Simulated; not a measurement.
# SiH2O (triplet): one geometry, many settings

Aim: run SiH2O (triplet) at one geometry under a spread of methods and options, and see what each costs and gives.

The runs use an electronic-structure code, Gaussian basis; the settings change from run to run.

23 further runs of the same task are left out: 8 for a known fault of the program, 7 that didn't finish, 8 set aside as unsound or not needed.

### Step 1. The geometry

The geometry is a PBE0/def2-TZVP stationary point (not a proven minimum) of the parent state, kept for this charge and spin.

4 atoms, charge 0, spin multiplicity 3.

Atoms are counted from 1 here; the program's logs count them from 0.

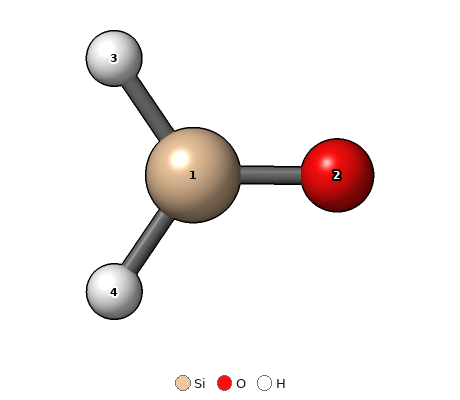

The geometry (silicon light orange, oxygen red, hydrogen white); atoms are numbered from 1 in the order of the file.

### Step 2. NEVPT2(6,5)/cc-pVDZ

File in.yaml:

```yaml
crystal:
  periodic: [false, false, false]
  atoms:
    - {symbol: Si, position_ang: [0.000000, 0.000000, 0.489694]}
    - {symbol: O, position_ang: [0.000000, 0.000000, -1.026105]}
    - {symbol: H, position_ang: [0.000000, 1.230909, 1.321383]}
    - {symbol: H, position_ang: [0.000000, -1.230909, 1.321383]}
basis:
  gaussian: {orbitals: cc-pVDZ}
magnetization: {spin_polarized: false, initial_magnetization: 2}
correlation: {method: sc_nevpt2, electrons: outside_noble_gas, active_space: {window: {electrons: 6, orbitals: 5}, states: [{multiplicity: 3, weights: [1, 1, 0.5]}], root: 0}}
```

Run with:

```
> dft run in.yaml --threads 1 --pin off --events-out ev --progress --plain --max-ram 2393MiB
```

Output:

```text
Functional definition: HF
  name "HF"
  cite "Fock, Z. Phys. 61, 126 (1930) doi:10.1007/BF01340294"
  parent pbe
  exchange = exact_x
  correlation = 0
752 factors; integrals over basis functions are off by at most 2.4e-7 eV
mean field evaluation 1: about -9920.5085 eV, gradient 3.8e1 eV
mean field evaluation 2: about -9920.5137 eV, gradient 3.8e1 eV
mean field evaluation 4: about -9926.1085 eV, gradient 7.4e0 eV
mean field evaluation 8: about -9927.3012 eV, gradient 5.3e-1 eV
mean field evaluation 16: about -9920.1278 eV, gradient 9.8e0 eV
mean field evaluation 32: about -9922.5791 eV, gradient 3.7e-3 eV
mean field evaluation 64: about -9924.8770 eV, gradient 1.9e0 eV
mean field evaluation 96: about -9927.2536 eV, gradient 5.6e-1 eV
mean field evaluation 128: about -9925.3856 eV, gradient 2.8e-2 eV
mean field evaluation 160: about -9927.3052 eV, gradient 9.1e-2 eV
mean field -9927.30530754 eV, -364.8217410828 hartree, gradient 2.7e-6 eV, S^2 2.000000; 15 other end points of the search recorded, 0 dependent functions left out
reference -9927.30530754 eV, -364.8217410828 hartree; 13, 11 occupied and 29, 31 virtual orbitals, 752 factors
state -9927.66385070 eV, -364.8349173012 hartree
state -9927.34643988 eV, -364.8232526687 hartree
state -9925.39168927 eV, -364.7514169086 hartree
state -9927.66385070 eV, -364.8349173012 hartree; corrected -9933.42327834 eV, -365.0465723627 hartree
state -9927.34643988 eV, -364.8232526687 hartree; corrected -9933.05418793 eV, -365.0330085405 hartree
state -9925.39168927 eV, -364.7514169086 hartree; corrected -9931.53636075 eV, -364.9772294204 hartree
state -9927.48315325 eV, -364.8282767923 hartree
state -9927.23096005 eV, -364.8190088630 hartree
state -9924.74197739 eV, -364.7275404375 hartree
state -9927.48315325 eV, -364.8282767923 hartree; corrected -9933.64603588 eV, -365.0547585516 hartree
state -9927.23096005 eV, -364.8190088630 hartree; corrected -9933.22938272 eV, -365.0394468302 hartree
state -9924.74197739 eV, -364.7275404375 hartree; corrected -9931.15246616 eV, -364.9631215543 hartree
state -9927.48315325 eV, -364.8282767923 hartree; corrected -9933.64603588 eV, -365.0547585516 hartree
state -9927.23096005 eV, -364.8190088630 hartree; corrected -9933.22938272 eV, -365.0394468302 hartree
state -9924.74197739 eV, -364.7275404375 hartree; corrected -9931.15246616 eV, -364.9631215543 hartree
WARN: the results are in doubt because another end's mean lies 0.248 eV lower, and its corrected mean 0.082 eV higher
Total energy: -9933.64603588 eV, -365.0547585516 hartree
In doubt: another end's mean lies 0.248 eV lower, and its corrected mean 0.082 eV higher
```

Wall time 9 s (1 thread of Intel Xeon Platinum 8259CL at 2.50GHz, shared host).

From the report: 24 determinants; active occupations (of the averaged states) 1.99, 1.60, 1.40, 0.81, 0.21. Mind the lines of doubt at the end of the log.

### Step 3. CISDT/6-31G

File in.yaml:

```yaml
crystal:
  periodic: [false, false, false]
  atoms:
    - {symbol: Si, position_ang: [0.000000, 0.000000, 0.489694]}
    - {symbol: O, position_ang: [0.000000, 0.000000, -1.026105]}
    - {symbol: H, position_ang: [0.000000, 1.230909, 1.321383]}
    - {symbol: H, position_ang: [0.000000, -1.230909, 1.321383]}
basis:
  gaussian: {orbitals: 6-31G}
magnetization: {spin_polarized: false, initial_magnetization: 2}
correlation: {active_space: {ras: {orbitals: [5, 2, 13], electrons: 12, max_holes: 3, max_particles: 3}, fixed_orbitals: true}}
accuracy: high
```

The command is unchanged.

Output:

```text
Functional definition: HF
  name "HF"
  cite "Fock, Z. Phys. 61, 126 (1930) doi:10.1007/BF01340294"
  parent pbe
  exchange = exact_x
  correlation = 0
544 factors; integrals over basis functions are off by at most 4.2e-9 eV
mean field evaluation 1: about -9917.3044 eV, gradient 3.9e1 eV
mean field evaluation 2: about -9917.3102 eV, gradient 3.9e1 eV
mean field evaluation 4: about -9923.4722 eV, gradient 7.7e0 eV
mean field evaluation 8: about -9924.6449 eV, gradient 4.5e-1 eV
mean field evaluation 16: about -9924.6479 eV, gradient 1.1e-7 eV
mean field evaluation 32: about -9921.5871 eV, gradient 3.7e-8 eV
mean field evaluation 64: about -9923.0030 eV, gradient 9.0e-1 eV
mean field evaluation 96: about -9924.3460 eV, gradient 1.2e-1 eV
mean field evaluation 128: about -9924.4086 eV, gradient 6.6e0 eV
mean field -9924.64794879 eV, -364.7240849499 hartree, gradient 1.2e-8 eV, S^2 2.000000; 13 other end points of the search recorded, 0 dependent functions left out
reference -9924.64794879 eV, -364.7240849499 hartree; 13, 11 occupied and 13, 15 virtual orbitals, 544 factors
state -9928.80717230 eV, -364.8769335948 hartree
Total energy: -9928.80717230 eV, -364.8769335948 hartree
```

It took 11 s on 1 thread of Intel Xeon Platinum 8259CL at 2.50GHz, shared host.

From the report: 209,176 determinants.

### Step 4. CCSD on UHF/6-31G*

File in.yaml:

```yaml
crystal:
  periodic: [false, false, false]
  atoms:
    - {symbol: Si, position_ang: [0.000000, 0.000000, 0.489694]}
    - {symbol: O, position_ang: [0.000000, 0.000000, -1.026105]}
    - {symbol: H, position_ang: [0.000000, 1.230909, 1.321383]}
    - {symbol: H, position_ang: [0.000000, -1.230909, 1.321383]}
basis:
  gaussian: {orbitals: "6-31G*"}
magnetization: {spin_polarized: true, initial_magnetization: 2}
correlation: {method: ccsd, electrons: outside_noble_gas}
accuracy: high
scf: {omitted_lower_state_checks: [cluster_reference]}
output: {forces: true}
```

Same command.

Output:

```text
Functional definition: HF
  name "HF"
  cite "Fock, Z. Phys. 61, 126 (1930) doi:10.1007/BF01340294"
  parent pbe
  exchange = exact_x
  correlation = 0
these checks for a lower state are left out or cut short: cluster_reference
728 factors; integrals over basis functions are off by at most 3.1e-9 eV
mean field evaluation 1: about -9921.2287 eV, gradient 2.7e1 eV
mean field evaluation 2: about -9921.2725 eV, gradient 2.7e1 eV
mean field evaluation 4: about -9926.0850 eV, gradient 6.0e0 eV
mean field evaluation 8: about -9927.1162 eV, gradient 4.4e-1 eV
mean field evaluation 16: about -9927.1195 eV, gradient 1.7e-7 eV
mean field evaluation 32: about -9926.9590 eV, gradient 7.0e-1 eV
mean field evaluation 64: about -9923.1268 eV, gradient 1.2e1 eV
mean field evaluation 96: about -9926.0287 eV, gradient 6.0e0 eV
mean field -9927.11948440 eV, -364.8149122083 hartree, gradient 2.6e-8 eV, S^2 2.018548; 8 other end points of the search recorded, 0 dependent functions left out
6 core orbitals not correlated: weight in the atoms' cores, before any rotation towards them, 1.000 or more for the frozen orbitals, at most 0.000 for the correlated occupied ones
reference -9927.11948440 eV, -364.8149122083 hartree; 7, 5 occupied and 25, 27 virtual orbitals, 728 factors
second order -5.48104420 eV of doubles, -0.00000000 eV of singles
cycle   1  -6.00635566 eV  change   -5.3e-1 eV  update   7.2e-2
cycle   2  -6.26131323 eV  change   -2.5e-1 eV  update   3.0e-2
cycle   3  -6.32168704 eV  change   -6.0e-2 eV  update   2.0e-2
cycle   4  -6.33496532 eV  change   -1.3e-2 eV  update   1.2e-2
cycle   5  -6.34452548 eV  change   -9.6e-3 eV  update   6.1e-3
cycle   6  -6.34715058 eV  change   -2.6e-3 eV  update   2.1e-3
cycle   7  -6.34813760 eV  change   -9.9e-4 eV  update   1.0e-3
cycle   8  -6.34820676 eV  change   -6.9e-5 eV  update   2.5e-4
cycle   9  -6.34821443 eV  change   -7.7e-6 eV  update   1.0e-4
cycle  10  -6.34820870 eV  change    5.7e-6 eV  update   4.2e-5
cycle  11  -6.34822094 eV  change   -1.2e-5 eV  update   1.7e-5
cycle  12  -6.34822171 eV  change   -7.6e-7 eV  update   6.0e-6
cycle  13  -6.34822090 eV  change    8.1e-7 eV  update   2.4e-6
cycle  14  -6.34821911 eV  change    1.8e-6 eV  update   9.2e-7
cycle  15  -6.34821841 eV  change    7.1e-7 eV  update   3.9e-7
cycle  16  -6.34821821 eV  change    2.0e-7 eV  update   1.7e-7
cycle  17  -6.34821815 eV  change    6.2e-8 eV  update   6.9e-8
cycle  18  -6.34821812 eV  change    3.4e-8 eV  update   3.0e-8
cycle  19  -6.34821784 eV  change    2.8e-7 eV  update   6.9e-8
cycle  20  -6.34821779 eV  change    5.3e-8 eV  update   2.3e-8
cycle  21  -6.34821778 eV  change    1.1e-8 eV  update   1.0e-8
cycle  22  -6.34821777 eV  change    3.0e-9 eV  update   3.7e-9
cycle  23  -6.34821777 eV  change   2.6e-11 eV  update   1.5e-9
cycle  24  -6.34821777 eV  change   3.7e-10 eV  update  5.9e-10
the calculation of the forces begins
Total energy: -9933.46770217 eV, -365.0482049085 hartree
Atom 0 at     0.000000     0.000000     0.489694 Å, force    -0.000000    -0.000000     9.298072 eV/Å
Atom 1 at     0.000000     0.000000    -1.026105 Å, force     0.000000     0.000000    -8.176866 eV/Å
Atom 2 at     0.000000     1.230909     1.321383 Å, force    -0.000000     0.220480    -0.560603 eV/Å
Atom 3 at     0.000000    -1.230909     1.321383 Å, force     0.000000    -0.220480    -0.560603 eV/Å
Dipole moment:     0.000000     0.000000     0.217351 e Å
Checks for a lower state left out: cluster_reference
```

Wall time 4.9 s (1 thread of Intel Xeon Platinum 8259CL at 2.50GHz, shared host).

From the report: ⟨S²⟩ of the determinant 2.019 (pure triplet: 2.00); correlation -6.3482 eV; T1 0.030; largest double amplitude 0.04.

### Step 5. CISD/6-31++G**

File in.yaml:

```yaml
crystal:
  periodic: [false, false, false]
  atoms:
    - {symbol: Si, position_ang: [0.000000, 0.000000, 0.489694]}
    - {symbol: O, position_ang: [0.000000, 0.000000, -1.026105]}
    - {symbol: H, position_ang: [0.000000, 1.230909, 1.321383]}
    - {symbol: H, position_ang: [0.000000, -1.230909, 1.321383]}
basis:
  gaussian: {orbitals: "6-31++G**"}
magnetization: {spin_polarized: false, initial_magnetization: 2}
correlation: {active_space: {ras: {orbitals: [5, 2, 41], electrons: 12, max_holes: 2, max_particles: 2}, fixed_orbitals: true}}
output: {forces: true}
```

The command is unchanged.

Output:

```text
Functional definition: HF
  name "HF"
  cite "Fock, Z. Phys. 61, 126 (1930) doi:10.1007/BF01340294"
  parent pbe
  exchange = exact_x
  correlation = 0
468 factors; integrals over basis functions are off by at most 1.1e-3 eV
mean field evaluation 1: about -9919.7578 eV, gradient 4.2e1 eV
mean field evaluation 2: about -9919.7852 eV, gradient 4.2e1 eV
mean field evaluation 4: about -9925.8314 eV, gradient 6.7e0 eV
mean field evaluation 8: about -9927.1747 eV, gradient 8.1e-1 eV
mean field evaluation 16: about -9927.1846 eV, gradient 2.9e-6 eV
mean field evaluation 32: about -9922.8270 eV, gradient 2.9e-6 eV
mean field evaluation 64: about -9924.8750 eV, gradient 7.6e-3 eV
mean field evaluation 96: about -9922.9524 eV, gradient 1.0e0 eV
mean field evaluation 128: about -9927.1793 eV, gradient 8.7e-1 eV
mean field evaluation 160: about -9926.9672 eV, gradient 3.4e-1 eV
mean field evaluation 192: about -9925.1369 eV, gradient 4.2e0 eV
mean field evaluation 224: about -9927.0900 eV, gradient 1.7e0 eV
mean field -9927.18460197 eV, -364.8173052352 hartree, gradient 2.9e-6 eV, S^2 2.000000; 15 other end points of the search recorded, 0 dependent functions left out
reference -9927.18460197 eV, -364.8173052352 hartree; 13, 11 occupied and 41, 43 virtual orbitals, 468 factors
state -9933.66342113 eV, -365.0553974477 hartree
the calculation of the forces begins
Total energy: -9933.66342113 eV, -365.0553974477 hartree
Atom 0 at     0.000000     0.000000     0.489694 Å, force     0.000000    -0.000000     9.860516 eV/Å
Atom 1 at     0.000000     0.000000    -1.026105 Å, force    -0.000000     0.000000    -8.182721 eV/Å
Atom 2 at     0.000000     1.230909     1.321383 Å, force    -0.000000    -0.093969    -0.838898 eV/Å
Atom 3 at     0.000000    -1.230909     1.321383 Å, force     0.000000     0.093969    -0.838898 eV/Å
Dipole moment:     0.000000    -0.000000     0.138661 e Å
```

It took 16 s on 1 thread of Intel Xeon Platinum 8259CL at 2.50GHz, shared host.

From the report: 93,728 determinants.

### Step 6. NEVPT2(4,9)/cc-pVDZ

File in.yaml:

```yaml
crystal:
  periodic: [false, false, false]
  atoms:
    - {symbol: Si, position_ang: [0.000000, 0.000000, 0.489694]}
    - {symbol: O, position_ang: [0.000000, 0.000000, -1.026105]}
    - {symbol: H, position_ang: [0.000000, 1.230909, 1.321383]}
    - {symbol: H, position_ang: [0.000000, -1.230909, 1.321383]}
basis:
  gaussian: {orbitals: cc-pVDZ}
magnetization: {spin_polarized: false, initial_magnetization: 2}
correlation: {method: sc_nevpt2, electrons: outside_noble_gas, active_space: {window: {electrons: 4, orbitals: 9}, states: [{multiplicity: 3, weights: [0.5, 1, 0.5, 1]}]}}
accuracy: high
```

The command is unchanged.

Output:

```text
Functional definition: HF
  name "HF"
  cite "Fock, Z. Phys. 61, 126 (1930) doi:10.1007/BF01340294"
  parent pbe
  exchange = exact_x
  correlation = 0
870 factors; integrals over basis functions are off by at most 3.2e-9 eV
mean field evaluation 1: about -9920.4955 eV, gradient 3.8e1 eV
mean field evaluation 2: about -9920.5085 eV, gradient 3.8e1 eV
mean field evaluation 4: about -9926.1080 eV, gradient 7.4e0 eV
mean field evaluation 8: about -9927.3008 eV, gradient 5.3e-1 eV
mean field evaluation 16: about -9927.3053 eV, gradient 3.8e-8 eV
mean field evaluation 32: about -9920.8019 eV, gradient 1.0e1 eV
mean field evaluation 64: about -9925.3856 eV, gradient 3.1e-6 eV
mean field evaluation 96: about -9927.3035 eV, gradient 4.7e-1 eV
mean field evaluation 128: about -9927.0620 eV, gradient 2.9e-8 eV
mean field evaluation 160: about -9925.3854 eV, gradient 1.3e-1 eV
mean field -9927.30530761 eV, -364.8217410853 hartree, gradient 3.8e-8 eV, S^2 2.000000; 15 other end points of the search recorded, 0 dependent functions left out
reference -9927.30530761 eV, -364.8217410853 hartree; 13, 11 occupied and 29, 31 virtual orbitals, 870 factors
state -9928.22618836 eV, -364.8555828289 hartree
state -9927.95483864 eV, -364.8456109107 hartree
state -9925.68535114 eV, -364.7622087834 hartree
state -9925.07364354 eV, -364.7397289437 hartree
state -9928.22618836 eV, -364.8555828289 hartree; corrected -9933.42452310 eV, -365.0466181068 hartree
state -9927.95483864 eV, -364.8456109107 hartree; corrected -9933.10367516 eV, -365.0348271627 hartree
state -9925.68535114 eV, -364.7622087834 hartree; corrected -9930.90578411 eV, -364.9540561562 hartree
state -9925.07364354 eV, -364.7397289437 hartree; corrected -9930.23167490 eV, -364.9292830997 hartree
state -9928.09237052 eV, -364.8506651140 hartree
state -9925.47008575 eV, -364.7542979259 hartree
state -9923.65317663 eV, -364.6875277475 hartree
state -9922.14913404 eV, -364.6322552018 hartree
state -9928.09237052 eV, -364.8506651140 hartree; corrected -9933.87724713 eV, -365.0632554080 hartree
state -9925.47008575 eV, -364.7542979259 hartree; corrected -9931.41493340 eV, -364.9727670477 hartree
state -9923.65317663 eV, -364.6875277475 hartree; corrected -9929.60611614 eV, -364.9062942394 hartree
state -9922.14913404 eV, -364.6322552018 hartree; corrected -9927.97186731 eV, -364.8462367026 hartree
state -9928.22618836 eV, -364.8555828289 hartree; corrected -9933.42452310 eV, -365.0466181068 hartree
state -9927.95483864 eV, -364.8456109107 hartree; corrected -9933.10367516 eV, -365.0348271627 hartree
state -9925.68535114 eV, -364.7622087834 hartree; corrected -9930.90578411 eV, -364.9540561562 hartree
state -9925.07364354 eV, -364.7397289437 hartree; corrected -9930.23167490 eV, -364.9292830997 hartree
1 active orbitals were swapped for others, from the solution at -9924.49731470 eV, -364.7185492493 hartree to that at -9926.66141704 eV, -364.7980785436 hartree; typed "places" are swapped only where nearly empty or full, and so, without "given_window_search", are "orbital_numbers", "shells" and a window whose orbitals a file names under [Active]
Total energy: -9931.83350122 eV, -364.9881491313 hartree
```

It took 51 s on 1 thread of Intel Xeon Platinum 8259CL at 2.50GHz, shared host.

From the report: 324 determinants; active occupations (of the averaged states) 1.65, 1.32, 0.50, 0.50, 0.01, 0.01, 0.00, 0.00, 0.00.

### Step 7. The runs in one table

 † marks a result that the program doubts.

```
                                            level         correlated  functions  energy (eV)   time
NEVPT2(6,5)/cc-pVDZ (lowest root of an average) †  outside noble gas         42   -9933.6460    9 s
                                      CISDT/6-31G            valence         26   -9928.8072   11 s
                               CCSD on UHF/6-31G*  outside noble gas         38   -9933.4677  4.9 s
                                   CISD/6-31++G**  outside noble gas         54   -9933.6634   16 s
     NEVPT2(4,9)/cc-pVDZ (mean of several states)  outside noble gas         42   -9931.8335   51 s
```

### Step 8. What came out

```
quantity                                               value
    runs                                                   5
quickest                           CCSD on UHF/6-31G*, 4.9 s
 slowest  NEVPT2(4,9)/cc-pVDZ (mean of several states), 51 s
```

Total energies in different bases, with other cores or another treatment of relativity can't be set against each other. NEVPT2(4,9)/cc-pVDZ (mean of several states) took 10 times as long as CCSD on UHF/6-31G*; the jobs differ in more than the method.
